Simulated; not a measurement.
## Ba₂YCu₄O₈: single-point calculation (part 1 of 3)

System: Ba₂YCu₄O₈ (15 atoms in the cell).
Method: DFT PBE, spin-orbit coupling, plane waves, PAW; levels and slopes on a dense k mesh at the converged density.

The structure derives from an entry of the Crystallography Open Database. Figures and captions count atoms from 1; the log counts them from 0 in places.

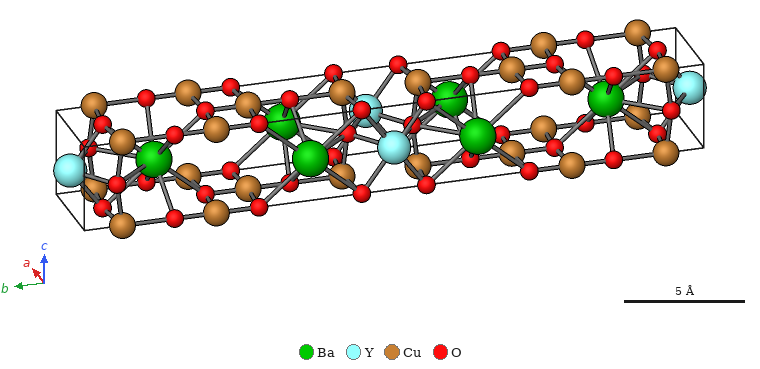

*The input geometry (ball-and-stick view of the cell 2 times as large as that of the calculation, set on its symmetry axes, seen at an oblique angle).*

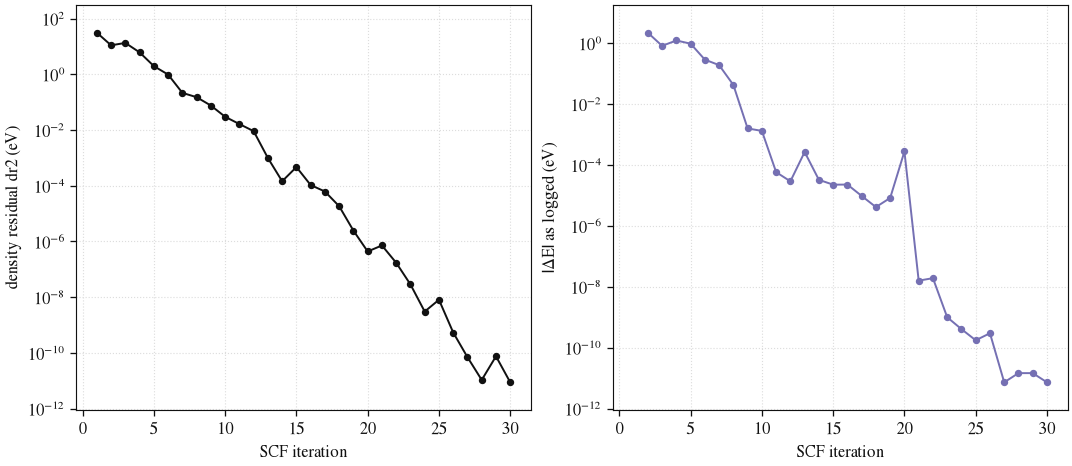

*Convergence of the self-consistent field: density residual dr2 and size of the energy change against the SCF iteration.*

The residual falls unevenly and jumps up by a factor of two or more 3 times on the way down.

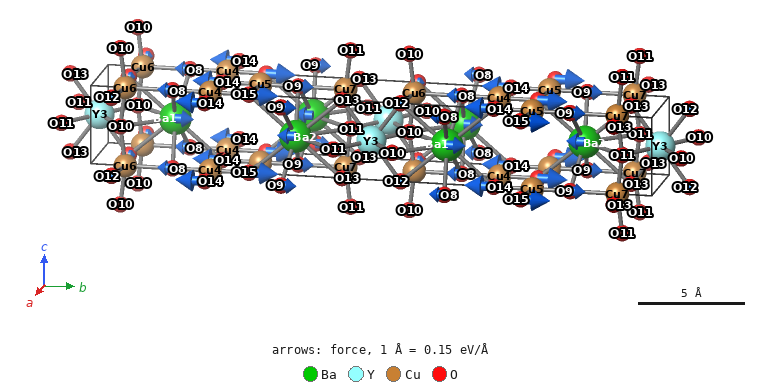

*Forces on the atoms as blue arrows (ball-and-stick view of the cell 2 times as large as that of the calculation, set on its symmetry axes, seen slightly off an axis; bonded neighbours outside the cell are drawn too; atoms are numbered from 1 in the order of the input); the smallest are left out.*

The largest act on O14, O15 (0.22 eV/Å); Ba1, Ba2 (0.14 eV/Å); O8, O9 (0.11 eV/Å). The geometry is not a stationary point of this energy.

The input that produced these results follows, with the program's output.

The input:
```yaml
crystal:
  lattice:
    - [1.9354, -13.61545, 0.0]
    - [1.9354, 13.61545, 0.0]
    - [0.0, 0.0, 3.8402]
  atoms:
    - { symbol: Ba, position: [0.36498, 0.63502, 0.5] }
    - { symbol: Ba, position: [0.63502, 0.36498, 0.5] }
    - { symbol: "Y", position: [0.5, 0.5, 0.5] }
    - { symbol: Cu, position: [0.78704, 0.21296, 0.0] }
    - { symbol: Cu, position: [0.21296, 0.78704, 0.0] }
    - { symbol: Cu, position: [0.93862, 0.06138, 0.0] }
    - { symbol: Cu, position: [0.06138, 0.93862, 0.0] }
    - { symbol: O, position: [0.85438, 0.14562, 0.0] }
    - { symbol: O, position: [0.14562, 0.85438, 0.0] }
    - { symbol: O, position: [0.94747, 0.05253, 0.5] }
    - { symbol: O, position: [0.05253, 0.94747, 0.5] }
    - { symbol: O, position: [0.44786, 0.55214, 0.0] }
    - { symbol: O, position: [0.55214, 0.44786, 0.0] }
    - { symbol: O, position: [0.28178, 0.71822, 0.0] }
    - { symbol: O, position: [0.71822, 0.28178, 0.0] }
basis:
  ecutwfc: 420
kpoints:
  mp_grid: { grid: [10, 10, 10] }
hamiltonian:
  xc: pbe
scf:
  occupations: { method: gaussian, width: 0.05 }
output:
  forces: true
  eigenvalues: true
  eigenstates:
    nscf_kmesh: { grid: [14, 14, 14] }
    top_band: c12
    de_dk: true
    localisation: true
  stress: true
checkpoint:
  write: ck
  compress: false
  write_wavefunctions: false
  write_every: 100000
magnetization:
  noncollinear: true
  spin_orbit: true
```

Launch command:
```bash
dft run input.yaml --threads 4 --pin off --max-ram 10240MiB --backend cpu --events-out ev --progress --plain --runs-dir out
```

What the program printed:
```
basis.fft_grid_basis auto: the FFT boxes are laid along the combinations [[1, 1, 0], [0, 1, 0], [0, 0, 1]] of the cell's own vectors, 3.871, 13.752 and 3.840 Å long. The dense box has 27×96×27 points. Along the cell's own vectors, as sized, it would have 96×96×27, 3.56 times as many. Of the 8 symmetry operations that the crystal satisfies within crystal.symmetry.tolerance (time reversal apart; of a slab, those that keep its plane) the dense box along the cell's own vectors carries 8, and the one as laid loses 4 of those. basis.fft_grid_basis: typed keeps the cell's own vectors: state it where this run's energies or levels are differenced outside the engine with another run's, or held beside a run that keeps those vectors.
Engine: dft, x86_64-unknown-linux-gnu
Pseudopotentials: kind: paw_fr
Pseudopotential: Ba, paw_fr, valence charge 10, recommended cutoff 420 eV (normal), Ba.paw#standard-fr
Pseudopotential: Y, paw_fr, valence charge 11, recommended cutoff 420 eV (normal), Y.paw#standard-fr
Pseudopotential: Cu, paw_fr, valence charge 19, recommended cutoff 420 eV (normal), Cu.paw#standard-fr
Pseudopotential: O, paw_fr, valence charge 6, recommended cutoff 420 eV (normal), O.paw#standard-fr
Functional definition: PBE
  parameter kappa = 0.804
  parameter beta = 0.06672455060314922
  exchange = pbe_x(kappa = kappa, mu = beta*pi^2/3)
  correlation = pbe_c(beta = beta)
non-collinear run that drives no moment, with spin-orbit: no starting moment large enough to seed its density (crystal.atoms[].spin), no starting occupations that ask for one, no magnetisation constraint and no magnetic field, so the semilocal B_xc is pinned to zero
Crystal: 15 atoms, lattice volume = 202.389 Å³
Basis set: ecut = 420 eV, 3979 PW (Γ), FFT grids on a1+a2, a2, a3, exchange–correlation on 54×192×54 points (8 copies of the dense FFT grid, shifted against one another)
Bands: 186, of which v1, the nominal top of the filled ones, is band 155 counted from 1 (154 counted from 0)
Symmetry: 8 space group operations + 8 with time reversal
Magnetic group: BNS 65.482 (UNI 580), of the structure as read, at distance tolerance 5.9e-5 Å
k-points: 186 of 1000
Projection manifold: j_resolved (fully-relativistic pseudo-atomic orbitals)
Non-local potential: Ba, projectors of the file, l = 0: 3, l = 1: 4, l = 2: 4, l = 3: 4
Non-local potential: Y, projectors of the file, l = 0: 3, l = 1: 4, l = 2: 4, l = 3: 2
Non-local potential: Cu, projectors of the file, l = 0: 3, l = 1: 4, l = 2: 6, l = 3: 2
Non-local potential: O, projectors of the file, l = 0: 2, l = 1: 4, l = 2: 2
PAW form: soft (Blöchl's): semilocal exchange-correlation on the pseudo side does not see the compensation charge
PAW one-centre angular grid: Ba, 194 points (default); XC on 64 Gauss nodes
PAW one-centre angular grid: Y, 590 points (default); XC on 64 Gauss nodes
PAW one-centre angular grid: Cu, 590 points (default); XC on 64 Gauss nodes
PAW one-centre angular grid: O, 110 points (default); XC on 64 Gauss nodes
Initial density: superposition of atomic densities (chi_scale 0.1, normalization cell, long waves kept (reshape's long-wave potential 0.33 eV rms))
Initial wavefunctions: pseudopotential atomic-orbital guess
Functional: x = pbe(κ = 0.804, μ = 0.2195149727645171), c = pbe(β = 0.06672455060314922)
```

Cost: the run behind this (15 atoms in its input) needed 35 min of wall time on 4 threads of AMD EPYC 9R14 (Zen 4), with a peak memory of 7.8 GiB. The host was shared, and the program was a development build.
